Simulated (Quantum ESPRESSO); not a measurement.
# Which axis? Three views of LaMnO₃

LaMnO₃, trigonal, space group R3̄c (No. 167); a = 5.411 Å and c = 13.028 Å. This is the relaxed structure, by LDA in Quantum ESPRESSO.

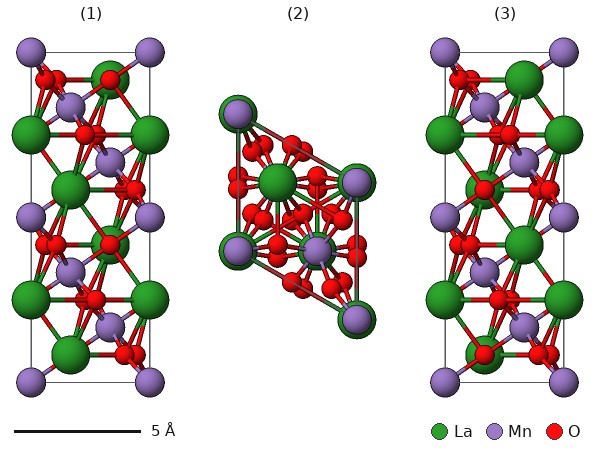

**Which panel looks down c?** Panel (2). Down c the outline of a hexagonal cell is a rhombus with angles of 60° and 120°, 5.41 Å on a side. The other two show rectangles of 4.69 by 13.03 Å, since a and b make an angle of 120° and so one of them is seen foreshortened.

Atoms that lie behind one another merge in such a view: the 50 balls drawn show at 30 places down a, 30 places down b and 28 places down c.

The run (Quantum ESPRESSO's pw.x, cell relaxation, LDA, spin-polarised, LaMnO3, 10 atoms, k-mesh 6×6×6, cutoff 612.3 eV) took 12 min on 8 MPI ranks of Arm Neoverse V2, shared host.

[This study's Quantum ESPRESSO runs used version 7.5.]
